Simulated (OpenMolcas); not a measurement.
**Multiconfigurational calculation, with input and output: Ge²⁺**

- system: Ge²⁺.
- method: state-averaged SS-RASPT2, IPEA shift 0.25, sigma2 shift 0.3 hartree, closed shells 3d correlated, active space 2 electrons in the shells 4s 4p 4d; RAS3 4d with at most 2 electrons, basis ANO-RCC, DKH2 scalar Hamiltonian, spin-orbit coupling by RASSI with atomic mean-field integrals (OpenMolcas)

## Input
```
&GATEWAY
Coord
1

Ge 0.0 0.0 0.0
Basis=ANO-RCC
Group=XYZ
NoMove
AngMom=0.0 0.0 0.0
AMFI
&SEWARD
&RASSCF
FileOrb=start.orb
Symmetry=1
Spin=3
nActEl=2 0 0
Inactive=8 6
Ras2=1 3
CIRoot=3 3 1
SDav=3
CIMx=300
Iter=120 100
PrWF=0.3
OrbListing=Nothing
MaxOrb=0
Atom
>>> COPY $Project.JobIph JOBPRE
&RASSCF
FileOrb=start.orb
Symmetry=1
Spin=3
nActEl=2 0 2
Inactive=8 6
Ras2=1 3
Ras3=5 0
CIRoot=3 3 1
SDav=18
CIMx=300
Iter=120 100
PrWF=0.3
OrbListing=Nothing
MaxOrb=0
Thrs=2.0e-7 1.0e-1 5.0e-4
Atom
>>> COPY $Project.JobIph JOB001
&RASSCF
FileOrb=start.orb
Symmetry=1
Spin=1
nActEl=2 0 2
Inactive=8 6
Ras2=1 3
Ras3=5 0
CIRoot=7 7 1
SDav=27
CIMx=300
Iter=120 100
PrWF=0.3
OrbListing=Nothing
MaxOrb=0
Thrs=2.0e-7 1.0e-1 5.0e-4
Atom
>>> COPY $Project.JobIph JOB002
&RASSCF
FileOrb=start.orb
Symmetry=2
Spin=3
nActEl=2 0 2
Inactive=8 6
Ras2=1 3
Ras3=5 0
CIRoot=3 3 1
SDav=18
CIMx=300
Iter=120 100
PrWF=0.3
OrbListing=Nothing
MaxOrb=0
Thrs=2.0e-7 1.0e-1 5.0e-4
Atom
>>> COPY $Project.JobIph JOB003
&RASSCF
FileOrb=start.orb
Symmetry=2
Spin=1
nActEl=2 0 2
Inactive=8 6
Ras2=1 3
Ras3=5 0
CIRoot=3 3 1
SDav=18
CIMx=300
Iter=120 100
PrWF=0.3
OrbListing=Nothing
MaxOrb=0
Thrs=2.0e-7 1.0e-1 5.0e-4
Atom
>>> COPY $Project.JobIph JOB004
&RASSI
NrOfJobIphs=4 3 7 3 3
1 2 3
1 2 3 4 5 6 7
1 2 3
1 2 3
IphNames
JOB001
JOB002
JOB003
JOB004
EJob
SpinOrbit
DIPRint=1.0
SOCoupling=1000.0
Subsets=2
MEES
Property=10
'ANGMOM' 1 'ANGMOM' 2 'ANGMOM' 3 'MLTPL  1' 1 'MLTPL  1' 2 'MLTPL  1' 3
'AMFI' 1 'AMFI' 2 'AMFI' 3 'MLTPL  2' 6
SOProperty=3
'ANGMOM' 1 'ANGMOM' 2 'ANGMOM' 3
>>> COPY JOB001 $Project.JobIph
&CASPT2
Multistate=3 1 2 3
Frozen=3 6
IPEA=0.25
Sig2=0.3
MaxIter=60
WThr=0.0 0.3 0.05
PrWF=0.5
NoMix
>>> COPY JOB002 $Project.JobIph
&CASPT2
Multistate=7 1 2 3 4 5 6 7
Frozen=3 6
IPEA=0.25
Sig2=0.3
MaxIter=60
WThr=0.0 0.3 0.05
PrWF=0.5
NoMix
>>> COPY JOB003 $Project.JobIph
&CASPT2
Multistate=3 1 2 3
Frozen=3 6
IPEA=0.25
Sig2=0.3
MaxIter=60
WThr=0.0 0.3 0.05
PrWF=0.5
NoMix
>>> COPY JOB004 $Project.JobIph
&CASPT2
Multistate=3 1 2 3
Frozen=3 6
IPEA=0.25
Sig2=0.3
MaxIter=60
WThr=0.0 0.3 0.05
PrWF=0.5
NoMix
```

The file start.orb holds starting orbitals from an earlier step. A driver script formed the levels outside the program, from RASSI's spin-orbit matrix and the CASPT2 energies (for multi-state variants, the effective Hamiltonian), averaged over the components of each term or state. The log and the time are those of the CASPT2 step.

## Log (extracts)
```
--- CASPT2 ---
Orbital specifications:
      -----------------------

      Symmetry species                           1   2
                                                ag  au
      Frozen orbitals                            3   6
      Inactive orbitals                          5   0
      Active orbitals                            6   3
      Secondary orbitals                        54  53
      Deleted orbitals                           0   0
      Number of basis functions                 68  62
Type of calculation                        MS-CASPT2
      Fock operator                              state-specific
      IPEA shift                                 0.25
      Real shift                                 0.00
      Imaginary shift                            0.00
      Sigma^2 regularizer                        0.30
      The input orbitals will be transformed to quasi-canonical
Reference energy:       -2095.5390974741
      E2 (Non-variational):      -0.4430926657
      Shift correction:          -0.0000000332
      E2 (Variational):          -0.4430926990
      Total energy:           -2095.9821901731
      Residual norm:              0.0000002788
      Reference weight:           0.96441
      Contributions to the CASPT2 correlation energy
      Active & Virtual Only:         -0.0012099709
      One Inactive Excited:          -0.0461105222
      Two Inactive Excited:          -0.3957721727
Reference energy:       -2095.5390974741
      E2 (Non-variational):      -0.4430926704
      Shift correction:          -0.0000000332
      E2 (Variational):          -0.4430927036
      Total energy:           -2095.9821901777
      Residual norm:              0.0000002788
      Reference weight:           0.96441
      Contributions to the CASPT2 correlation energy
      Active & Virtual Only:         -0.0012099710
      One Inactive Excited:          -0.0461105267
      Two Inactive Excited:          -0.3957721727
::    CASPT2 Root  1     Total energy:  -2095.98219017
::    CASPT2 Root  2     Total energy:  -2095.98219018
::    CASPT2 Root  3     Total energy:  -2095.98219018
::    MS-CASPT2 Root  1     Total energy:  -2095.98219018
::    MS-CASPT2 Root  2     Total energy:  -2095.98219018
::    MS-CASPT2 Root  3     Total energy:  -2095.98219017
--- CASPT2 ---
Orbital specifications:
      -----------------------

      Symmetry species                           1   2
                                                ag  au
      Frozen orbitals                            3   6
      Inactive orbitals                          5   0
      Active orbitals                            6   3
      Secondary orbitals                        54  53
      Deleted orbitals                           0   0
      Number of basis functions                 68  62
Type of calculation                        MS-CASPT2
      Fock operator                              state-specific
      IPEA shift                                 0.25
      Real shift                                 0.00
      Imaginary shift                            0.00
      Sigma^2 regularizer                        0.30
      The input orbitals will be transformed to quasi-canonical
Reference energy:       -2096.1959951725
      E2 (Non-variational):      -0.4639932521
      Shift correction:          -0.0000000274
      E2 (Variational):          -0.4639932795
      Total energy:           -2096.6599884520
      Residual norm:              0.0000001071
      Reference weight:           0.96070
      Contributions to the CASPT2 correlation energy
      Active & Virtual Only:         -0.0073785112
      One Inactive Excited:          -0.0597285765
      Two Inactive Excited:          -0.3968861644
Reference energy:       -2095.5685964054
      E2 (Non-variational):      -0.4338639517
      Shift correction:          -0.0000391267
      E2 (Variational):          -0.4339030783
      Total energy:           -2096.0024994837
      Residual norm:              0.0000003404
      Reference weight:           0.96525
      Contributions to the CASPT2 correlation energy
      Active & Virtual Only:         -0.0018012151
      One Inactive Excited:          -0.0372668867
      Two Inactive Excited:          -0.3947958498
::    CASPT2 Root  1     Total energy:  -2096.65998845
::    CASPT2 Root  2     Total energy:  -2096.00249948
::    CASPT2 Root  3     Total energy:  -2096.00256236
::    CASPT2 Root  4     Total energy:  -2096.00256212
::    CASPT2 Root  5     Total energy:  -2096.00256246
::    CASPT2 Root  6     Total energy:  -2096.00256220
::    CASPT2 Root  7     Total energy:  -2095.87623544
::    MS-CASPT2 Root  1     Total energy:  -2096.66117517
::    MS-CASPT2 Root  2     Total energy:  -2096.00258682
::    MS-CASPT2 Root  3     Total energy:  -2096.00256504
::    MS-CASPT2 Root  4     Total energy:  -2096.00256235
::    MS-CASPT2 Root  5     Total energy:  -2096.00254220
::    MS-CASPT2 Root  6     Total energy:  -2096.00249232
::    MS-CASPT2 Root  7     Total energy:  -2095.87504861
--- CASPT2 ---
Orbital specifications:
      -----------------------

      Symmetry species                           1   2
                                                ag  au
      Frozen orbitals                            3   6
      Inactive orbitals                          5   0
      Active orbitals                            6   3
      Secondary orbitals                        54  53
      Deleted orbitals                           0   0
      Number of basis functions                 68  62
Type of calculation                        MS-CASPT2
      Fock operator                              state-specific
      IPEA shift                                 0.25
      Real shift                                 0.00
      Imaginary shift                            0.00
      Sigma^2 regularizer                        0.30
      The input orbitals will be transformed to quasi-canonical
Reference energy:       -2095.9304409285
      E2 (Non-variational):      -0.4450171289
      Shift correction:          -0.0000000411
      E2 (Variational):          -0.4450171700
      Total energy:           -2096.3754580985
      Residual norm:              0.0000001203
      Reference weight:           0.96476
      Contributions to the CASPT2 correlation energy
      Active & Virtual Only:         -0.0011324894
      One Inactive Excited:          -0.0466238314
      Two Inactive Excited:          -0.3972608081
Reference energy:       -2095.9304409284
      E2 (Non-variational):      -0.4450171326
      Shift correction:          -0.0000000411
      E2 (Variational):          -0.4450171737
      Total energy:           -2096.3754581021
      Residual norm:              0.0000001203
      Reference weight:           0.96476
      Contributions to the CASPT2 correlation energy
      Active & Virtual Only:         -0.0011324897
      One Inactive Excited:          -0.0466238347
      Two Inactive Excited:          -0.3972608081
::    CASPT2 Root  1     Total energy:  -2096.37545810
::    CASPT2 Root  2     Total energy:  -2096.37545810
::    CASPT2 Root  3     Total energy:  -2096.37545800
::    MS-CASPT2 Root  1     Total energy:  -2096.37545810
::    MS-CASPT2 Root  2     Total energy:  -2096.37545810
::    MS-CASPT2 Root  3     Total energy:  -2096.37545800
--- CASPT2 ---
Orbital specifications:
      -----------------------

      Symmetry species                           1   2
                                                ag  au
      Frozen orbitals                            3   6
      Inactive orbitals                          5   0
      Active orbitals                            6   3
      Secondary orbitals                        54  53
      Deleted orbitals                           0   0
      Number of basis functions                 68  62
Type of calculation                        MS-CASPT2
      Fock operator                              state-specific
      IPEA shift                                 0.25
      Real shift                                 0.00
      Imaginary shift                            0.00
      Sigma^2 regularizer                        0.30
      The input orbitals will be transformed to quasi-canonical
Reference energy:       -2095.7793780770
      E2 (Non-variational):      -0.4649400925
      Shift correction:          -0.0000074265
      E2 (Variational):          -0.4649475190
      Total energy:           -2096.2443255960
      Residual norm:              0.0000002075
      Reference weight:           0.95923
      Contributions to the CASPT2 correlation energy
      Active & Virtual Only:         -0.0081738599
      One Inactive Excited:          -0.0600297043
      Two Inactive Excited:          -0.3967365284
Reference energy:       -2095.7793780769
      E2 (Non-variational):      -0.4649409555
      Shift correction:          -0.0000074266
      E2 (Variational):          -0.4649483821
      Total energy:           -2096.2443264589
      Residual norm:              0.0000002075
      Reference weight:           0.95923
      Contributions to the CASPT2 correlation energy
      Active & Virtual Only:         -0.0081738616
      One Inactive Excited:          -0.0600305655
      Two Inactive Excited:          -0.3967365284
::    CASPT2 Root  1     Total energy:  -2096.24432560
::    CASPT2 Root  2     Total energy:  -2096.24432646
::    CASPT2 Root  3     Total energy:  -2096.24432647
::    MS-CASPT2 Root  1     Total energy:  -2096.24432647
::    MS-CASPT2 Root  2     Total energy:  -2096.24432646
::    MS-CASPT2 Root  3     Total energy:  -2096.24432560
```

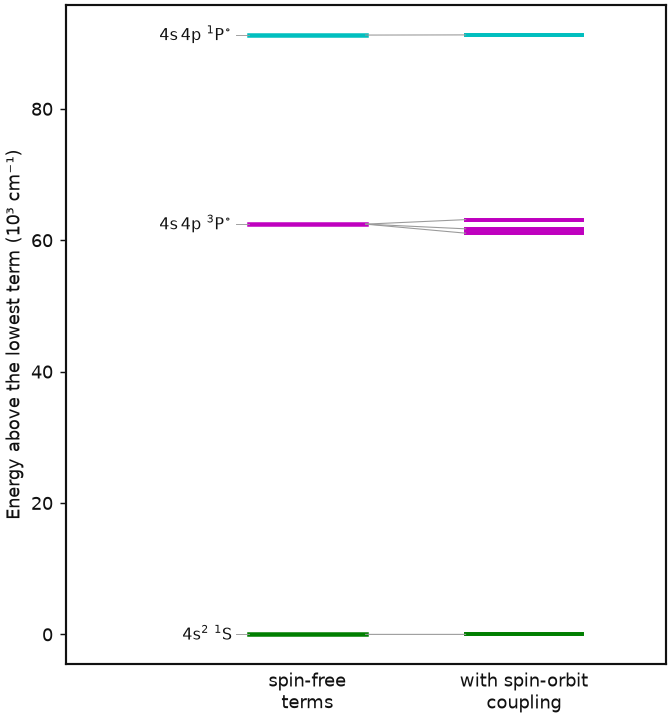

Terms of Ge²⁺ (germanium, Z = 32) without and with spin-orbit coupling; the J values are left off. 4s² ¹S (at 0) gives the one level J = 0; 4s 4p ³P° (at 62,400 cm⁻¹) splits over 2,060 cm⁻¹ into J = 0, 1, 2 from the bottom up (normal); 4s 4p ¹P° (at 91,200 cm⁻¹) gives the one level J = 1. The ground level lies 0 below the lowest term.

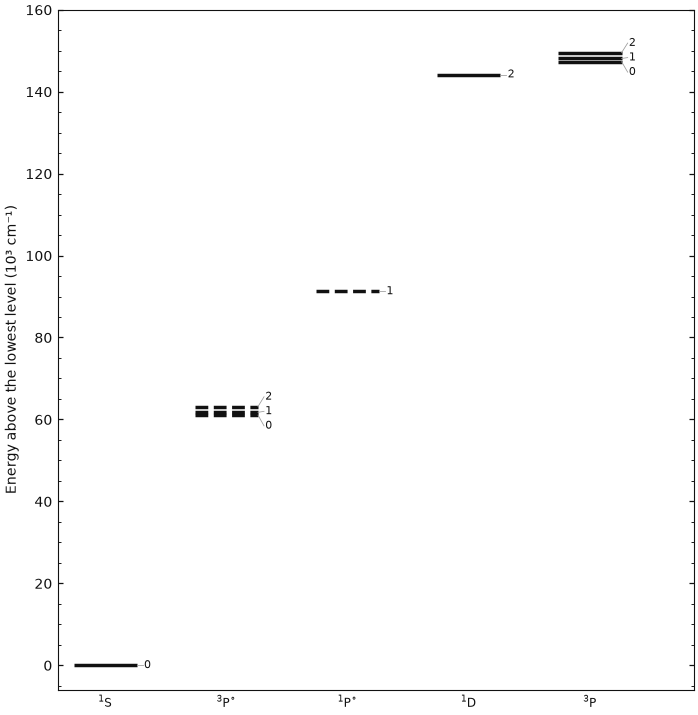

Level diagram of Ge²⁺ (germanium, Z = 32). The lowest level is 4s² ¹S₀. The first excited level, 4s 4p ³P°₀, lies at 61,100 cm⁻¹. It is also the lowest level of opposite parity. The leading LS term holds 99 % of a level on average.

| Configuration | Level | E (cm⁻¹) | Landé g |
| --- | --- | --- | --- |
| 4s² | ¹S₀ | 0 | – |
| 4s 4p | ³P°₀ | 61,070 | – |
| 4s 4p | ³P°₁ | 61,730 | 1.501 |
| 4s 4p | ³P°₂ | 63,140 | 1.501 |
| 4s 4p | ¹P°₁ | 91,250 | 1.000 |
| 4p² | ¹D₂ | 144,200 | 1.010 |
| 4p² | ³P₀ | 147,300 | – |
| 4p² | ³P₁ | 148,100 | 1.501 |
| 4p² | ³P₂ | 149,500 | 1.491 |

## Summary

| quantity | value |
| --- | --- |
| outcome | converged |
| lowest level | 4s² ¹S₀ |
| first excited level | 4s 4p ³P°₀, 61,073 cm⁻¹ (measured: 61,734) |
| energy of the lowest spin-free term | −2096.65999 hartree |
| energy of the lowest spin-orbit level | −2096.65999 hartree |
| CASPT2 correlation energy | −0.4640 hartree |
| largest spread among components of a term | 13.8 cm⁻¹ |
| lowest reference weight | 0.950 |
| hardware | 1 CPU thread, shared host |
| wall time | 28 s |

## Remarks

The run is of multi-state type; this report uses its single-state energies. Caveats: extra active shells serve correlation only, their own levels not computed; only configurations of the active space are included.
